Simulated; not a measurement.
# NiSi2: single-point calculation

The run: single-point calculation of NiSi2 (3 atoms in the cell). Method and program: DFT PBEsol, scalar-relativistic, plane waves, PAW, spin-polarised.

The structure derives from an entry of the Crystallography Open Database. It belongs to a series of runs on one base structure; here: volume 13.039 Å³/atom.

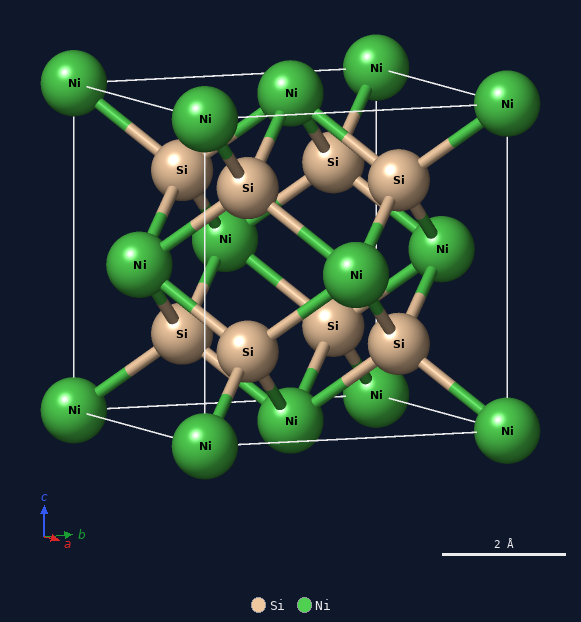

The input geometry (ball-and-stick view of the cell 4 times as large as that of the calculation, set on its symmetry axes, seen slightly off an axis). An atom can appear more than once, as a periodic image. Near neighbours in the periodic cell (some may lie outside the picture): Si has 4 Ni at 2.33 Å; Ni has 8 Si at 2.33 Å.

Input file:
```yaml
crystal:
  lattice:
    - [0.0, 2.6943281313, 2.6943281313]
    - [2.6943281313, 0.0, 2.6943281313]
    - [2.6943281313, 2.6943281313, 0.0]
  atoms:
    - { symbol: Si, position: [0.25, 0.25, 0.25] }
    - { symbol: Si, position: [0.75, 0.75, 0.75] }
    - { symbol: Ni, position: [0.0, 0.0, 0.0], spin: 0.05 }
basis:
  ecutwfc: 420
  ecutrho_ratio: 4
kpoints:
  mp_grid: { grid: [10, 10, 10] }
hamiltonian:
  xc: pbesol
scf:
  occupations: { method: gaussian, width: 0.05 }
output:
  forces: true
  stress: true
  eigenvalues: true
  populations: true
magnetization:
  spin_polarized: true
```

Machine: 4 threads of Intel Xeon (Granite Rapids), 32 GiB of memory available, shared host.

Launch command:
```bash
dft run input.yaml --threads 4 --pin off --max-ram 7168MiB --backend cpu --events-out ev --progress --plain --runs-dir out
```

What the program printed:
```
Engine: dft, x86_64-unknown-linux-gnu
Pseudopotentials: kind: paw
Pseudopotential: Si, paw, valence charge 4, recommended cutoff 420 eV (normal), Si.paw
Pseudopotential: Ni, paw, valence charge 18, recommended cutoff 420 eV (normal), Ni.paw
Functional definition: PBEsol
  exchange = pbesol_x
  correlation = pbesol_c
Crystal: 3 atoms, lattice volume = 39.118 Å³
Basis set: ecut = 420 eV, 749 PW (Γ), exchange–correlation on 54×54×54 points (8 copies of the dense FFT grid, shifted against one another)
Bands: 18, of which v1, the nominal top of the filled ones, is band 13 counted from 1 (12 counted from 0)
Symmetry: 48 space group operations
Space group: Fm-3m (ITA 225), of the structure as read, at distance tolerance 3.4e-5 Å
Magnetic group: BNS 225.116 (UNI 1618), of the structure as read, at distance tolerance 3.4e-5 Å
k-points: 47 of 1000
Non-local potential: Si, projectors of the file, l = 0: 2, l = 1: 2, l = 2: 2
Non-local potential: Ni, projectors of the file, l = 0: 3, l = 1: 2, l = 2: 3, l = 3: 1
PAW form: soft (Blöchl's): semilocal exchange-correlation on the pseudo side does not see the compensation charge
PAW frozen core: Si, regenerated for the run's functional, and the local potential with it (the file was generated under x = pbe(κ = 0.804, μ = 0.2195149727645171), c = pbe(β = 0.06672455060314922))
PAW frozen core: Ni, regenerated for the run's functional, and the local potential with it (the file was generated under x = pbe(κ = 0.804, μ = 0.2195149727645171), c = pbe(β = 0.06672455060314922))
PAW one-centre angular grid: Si, 110 points (default); XC on 64 Gauss nodes
PAW one-centre angular grid: Ni, 590 points (default); XC on 64 Gauss nodes
Initial density: superposition of atomic densities (chi_scale 0.1, normalization cell)
Starting moments: Σ|m| = 0.05 μB on 1 of 3 sites
Initial wavefunctions: pseudopotential atomic-orbital guess
Functional: x = pbesol(κ = 0.804, μ = 0.12345679012345678), c = pbesol(β = 0.046)
SCF iter   1: F=—  HF=-7048.487554 eV  |F-HF|=—  |Δ(HF+E_count)|=         —  Δρ=4.67e-2 (↑4.67e-2 ↓4.15e-2)  dr2=1.78e0  dr2_m=4.10e-3  M=0.002 μB ∫|m|=0.007 μB  β_m=0.30  ethr=3.10e-3  ⟨swp⟩=5.7  Hψ=8322  notcnv=0
Mixer restart at iter 1: flushing history
preconditioner: auto → none  [insulator: Δε(μ)=0.067 eV  Ē_g=8.840 eV  σ=0.050 eV  W_gap=0.61  n_scr=14 (ndim 8)  ℏωp=25.2 eV  f_vac=0.000  D(μ)=0.58/eV (n_scr^D=0)  ε∞_Penn≈9.1]
SCF iter   2: F=—  HF=-7047.723104 eV  |F-HF|=—  |Δ(HF+E_count)|=   7.64e-1  Δρ=3.78e-2 (↑3.33e-2 ↓3.78e-2)  dr2=1.98e0  dr2_m=2.29e-3  M=0.001 μB ∫|m|=0.004 μB  β_m=0.27  ethr=3.10e-3  ⟨swp⟩=2.1  Hψ=3586  notcnv=0  defer=78
preconditioner: auto → Kerker (q_TF=auto, 2.549 Å⁻¹)  [metal: Δε(μ)=0.004 eV  Ē_g=8.934 eV  σ=0.050 eV  W_gap=0.04  n_scr=14 (ndim 8)  ℏωp=25.2 eV  f_vac=0.000  D(μ)=0.70/eV (n_scr^D=0)]
spin=Collinear: Kerker preconditioning applied to the charge; magnetization (m = ρ↑ − ρ↓) channel mixes plain (no charge-response kernel on spin).
SCF iter   3: F=—  HF=-7048.295053 eV  |F-HF|=—  |Δ(HF+E_count)|=   5.72e-1  Δρ=1.93e-2 (↑1.70e-2 ↓1.93e-2)  dr2=7.47e-1  dr2_m=1.59e-3  M=0.002 μB ∫|m|=0.004 μB  β_m=0.33  ethr=3.10e-3  ⟨swp⟩=2.4  Hψ=2972  notcnv=0  defer=50
SCF iter   4: F=—  HF=-7049.201380 eV  |F-HF|=—  |Δ(HF+E_count)|=   9.06e-1  Δρ=1.06e-2 (↑9.67e-3 ↓1.06e-2)  dr2=2.81e-1  dr2_m=3.38e-4  M=0.001 μB ∫|m|=0.002 μB  β_m=0.56  ethr=2.87e-3  ⟨swp⟩=2.3  Hψ=2809  notcnv=0  defer=76
SCF iter   5: F=—  HF=-7049.209100 eV  |F-HF|=—  |Δ(HF+E_count)|=   7.72e-3  Δρ=1.12e-2 (↑1.08e-2 ↓1.12e-2)  dr2=1.11e-1  dr2_m=1.81e-5  M=-0.000 μB ∫|m|=0.001 μB  β_m=0.78  ethr=1.08e-3  ⟨swp⟩=3.0  Hψ=3543  notcnv=0  defer=78
SCF iter   6: F=—  HF=-7049.304153 eV  |F-HF|=—  |Δ(HF+E_count)|=   9.51e-2  Δρ=8.91e-3 (↑8.80e-3 ↓8.91e-3)  dr2=8.29e-2  dr2_m=1.13e-6  M=-0.000 μB ∫|m|=0.000 μB  β_m=0.89  ethr=4.29e-4  ⟨swp⟩=2.0  Hψ=2821  notcnv=0  defer=76
SCF iter   7: F=—  HF=-7049.316477 eV  |F-HF|=—  |Δ(HF+E_count)|=   1.23e-2  Δρ=6.38e-4 (↑6.38e-4 ↓6.36e-4)  dr2=5.04e-4  dr2_m=2.08e-9  M=0.000 μB ∫|m|=0.000 μB  β_m=0.94  ethr=3.19e-4  ⟨swp⟩=2.0  Hψ=2574  notcnv=0  defer=76
SCF iter   8: F=—  HF=-7049.316647 eV  |F-HF|=—  |Δ(HF+E_count)|=   1.69e-4  Δρ=2.19e-4 (↑2.19e-4 ↓2.16e-4)  dr2=5.59e-5  dr2_m=1.43e-9  M=-0.000 μB ∫|m|=0.000 μB  β_m=0.97  ethr=1.94e-6  ⟨swp⟩=2.4  Hψ=3321  notcnv=0  defer=76
SCF iter   9: F=—  HF=-7049.316658 eV  |F-HF|=—  |Δ(HF+E_count)|=   1.17e-5  Δρ=1.31e-4 (↑1.31e-4 ↓1.30e-4)  dr2=2.02e-5  dr2_m=1.61e-10  M=-0.000 μB ∫|m|=0.000 μB  β_m=0.99  ethr=2.15e-7  ⟨swp⟩=1.2  Hψ=1782  notcnv=0  defer=76
SCF iter  10: F=—  HF=-7049.316658 eV  |F-HF|=—  |Δ(HF+E_count)|=   8.71e-7  Δρ=1.84e-5 (↑1.84e-5 ↓1.80e-5)  dr2=3.82e-7  dr2_m=1.54e-11  M=-0.000 μB ∫|m|=0.000 μB  β_m=0.99  ethr=7.76e-8  ⟨swp⟩=2.2  Hψ=1994  notcnv=0  defer=76
SCF iter  11: F=—  HF=-7049.316658 eV  |F-HF|=—  |Δ(HF+E_count)|=   2.74e-8  Δρ=1.64e-6 (↑1.64e-6 ↓1.58e-6)  dr2=2.82e-9  dr2_m=4.30e-13  M=-0.000 μB ∫|m|=0.000 μB  β_m=1.00  ethr=1.47e-9  ⟨swp⟩=2.3  Hψ=2264  notcnv=0  defer=76
SCF iter  12: F=-7049.316658 eV  HF=-7049.316658 eV  |F-HF|=1.17e-9  |Δ(HF+E_count)|=  2.70e-10  Δρ=1.06e-6 (↑1.06e-6 ↓1.06e-6)  dr2=1.34e-9  dr2_m=1.98e-15  M=-0.000 μB ∫|m|=0.000 μB  ethr=1.09e-11  ⟨swp⟩=5.4  Hψ=6500  notcnv=0
SCF 1 converged in 12 iterations: F = -7049.316658 eV  dr2 = 1.34e-9
  greatest PAW one-centre occupation: 1.001 electrons in one spin orbital (limit 2), on the Ni atom at site 2 (counted from 0), in its partial waves of l = 1
```

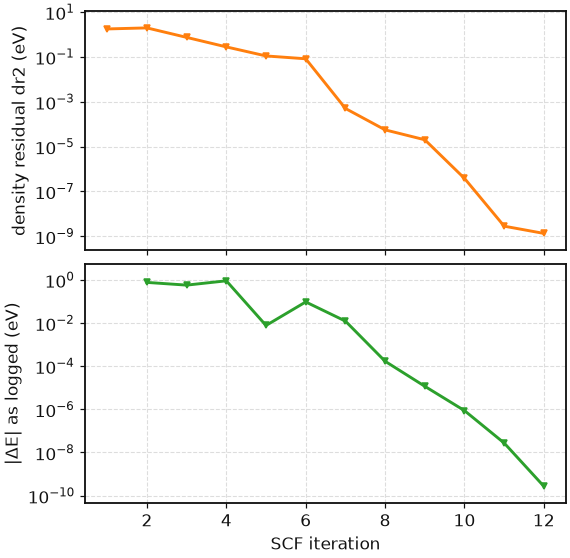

Convergence of the self-consistent field: density residual dr2 and size of the energy change against the SCF iteration. The residual falls almost steadily, with no more than small rises.

```
WARN: the starting moments were not kept: the SCF closed with an absolute magnetisation of 5.4e-8 μB, where they sum to 0.05 μB in size (1 site). That is at most 0.1 of that sum. Measured as dr2_m measures the in/out step, that magnetisation stands 8.3e-16 eV from none, at or under the dr2_threshold of 1.0e-7 eV: it is no larger than a step whose dr2_m would equal this threshold. The system may hold no moment; this SCF shows only that its start led to no more than that. To try another start: raise the starting moments (crystal.atoms[].spin, magnetization.per_species, magnetization.initial_magnetization, or on a non-collinear deck that types none of these the spinor_matrix: blocks that start its atoms; where the total moment is fixed, keep their sum and leave initial_magnetization as it is; typed ones take the place of any that the run laid by itself, positive ones on a crystal's lanthanoids without a Hubbard term where scf.initial_density.shell_occupations: [] is typed) or, if the notice of its spin-set hold's release reads "site moments contracting" or "site moments show no strong build", lengthen the hold (scf.mixing.spin_hold: { on: { confirm: 4 } }). Each may lead to a state that holds a moment. A second SCF, from the converged charge density, with the starting moments and any scf.initial_density.shell_occupations laid on it anew, would have followed, and was not run: the deck does not ask for one (magnetization.retry_lost_moments is false, the default). To let it run, set magnetization.retry_lost_moments: true and run the deck again, where that key's refused combinations let it; where memory then withholds it, that run's warning says so.
SCF converged after 12 iterations
Magnetization: -0.0000 μB (13.0000 up, 13.0000 down)
Absolute magnetization: 0.0000 μB (∫|ρ↑−ρ↓|, with the PAW one-centre terms)
Spin contamination: 0.0000 ħ² per cell (⟨S²⟩ above its minimum at these occupations)
Per-site moments (μB) at R_I (Å): [(-1.0452328466164222e-8, 0.9625096007327024), (-1.0452328530972877e-8, 0.9625096007327022), (-7.734602026322507e-9, 0.9625096007327022)]
Free energy (F): -7049.316658 eV
Harris-Foulkes:  -7049.316658 eV  (|F-HF|=1.17e-9)
Internal energy: -7049.314868 eV  (E = F + TS)
E sigma→0 (E₀):  -7049.315763 eV
Entropy (-TS):   -0.001790 eV (-0.597 meV/atom)
Fermi energy:    13.377356 eV
--- Per-component energies (eV) ---
  E_band       = -342.374558
  E_kinetic    = 371.639329
  E_local      = -4893.229006  (includes V_loc(G=0)·N_el)
  E_nonlocal   = 680.592905
  E_hartree    = 2114.758708
  E_xc         = -198.585038
  E_vxc        = -209.345073  (∫ρ·V_xc dr)
  E_paw        = -2588.767720  (= ΣΔE_a)
  E_vpaw       = -521.547218  (= ΣTr[D̂ρ^β])
  E_aug_tail   = 0.000442  (compensation charges beyond the density's cutoff)
  E_ewald      = -2535.984898
  E_core_change = 0.260410  (= ΣΔE_core)
  E_smearing   = -0.001790  (= −TS)
  E_closure    = 0.000000  (closes the sum)
  Σ components = -7049.316658   (vs F -7049.316658, Δ=0.00e0)
--- Forces (eV/Å), atoms counted from 1 ---
  atom   1  Si     0.00000000    -0.00000000    -0.00000000
  atom   2  Si     0.00000000    -0.00000000     0.00000000
  atom   3  Ni    -0.00000000     0.00000000     0.00000000
  max |Σ_I F_I| component: 5.55e-17 eV/Å
--- Stress (GPa, compression-positive) ---
        0.234860      -0.000000      -0.000000
        0.000000       0.234860      -0.000000
       -0.000000       0.000000       0.234860
  P = ⅓ Tr σ = 0.2349 GPa (2.349 kbar)
--- Band table (eV; the first three rows and the last of 94) ---
  k-point 0 ↑: bands = ["-91.0234", "-51.5684", "-51.5684", "-51.5684", "-0.6110", "8.0596", "8.0596", "8.0596", "9.7757", "9.7757", "13.1418", "15.0911", "15.0911", "15.0911", "15.5646", "15.5646", "15.5646", "18.0688"]
  k-point 1 ↑: bands = ["-91.0234", "-51.5685", "-51.5684", "-51.5684", "-0.4614", "7.7653", "8.1069", "8.1069", "9.7478", "9.7478", "12.8000", "14.0064", "14.4087", "14.4087", "16.2378", "16.2378", "17.1136", "17.5946"]
  k-point 2 ↑: bands = ["-91.0234", "-51.5687", "-51.5684", "-51.5684", "-0.0164", "6.9499", "8.2302", "8.2302", "9.6991", "9.6991", "11.4393", "13.5964", "13.5964", "14.2417", "16.1213", "16.1213", "17.1133", "18.1013"]
  k-point 46 ↓: bands = ["-91.0234", "-51.5692", "-51.5690", "-51.5687", "4.0540", "4.7549", "5.9139", "6.8569", "9.4425", "9.6164", "9.6761", "10.1167", "10.8388", "14.6813", "16.6584", "17.0283", "19.6142", "21.8197"]
--- Löwdin populations: 3 sites ---
  site symbol       q [e]    m [muB]
     0     Si      4.0706    -0.0000
     1     Si      4.0706    -0.0000
     2     Ni     17.4877    -0.0000
  spilling = 0.014275 (of n_electrons = 26.000000)
```

File populations.tsv:
```
# site	symbol	l	j	q_up	q_dn
# orbitals = lowdin
# n_electrons = 26.000000
# spilling = 0.014275
0	Si	0_3S	-	0.645270	0.645270
0	Si	1_3P	-	1.390013	1.390013
1	Si	0_3S	-	0.645270	0.645270
1	Si	1_3P	-	1.390013	1.390013
2	Ni	0_3S	-	0.991749	0.991749
2	Ni	0_4S	-	0.292962	0.292962
2	Ni	1_3P	-	2.997508	2.997508
2	Ni	2_3D	-	4.461645	4.461645
```

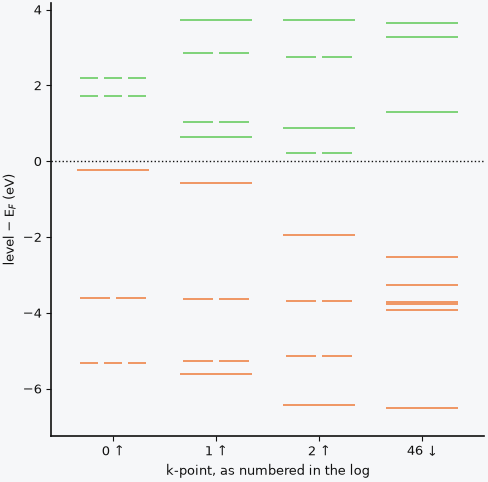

Kohn–Sham levels near the Fermi level (dotted) at the few k-points that the log prints; levels within 0.02 eV of each other stand side by side. The system is metallic on the full mesh.

Key numbers:

```csv
quantity,value
outcome,converged
space group (tolerance 0.01 Å),Fm-3m (225)
electrons treated,26
free energy,−7049.3167 eV
Fermi energy,13.377 eV
gap on the k-point mesh,none (metallic)
net moment of the cell,0.00 μB
integrated absolute moment,0.00 μB
pressure,0.23 GPa
largest force (length of the vector),under 0.001 eV/Å
wall time,1.7 s (CPU time 5.1 s)
peak memory,0.4 GiB
```

Notes:

Warnings of the run: some starting moments were not kept.
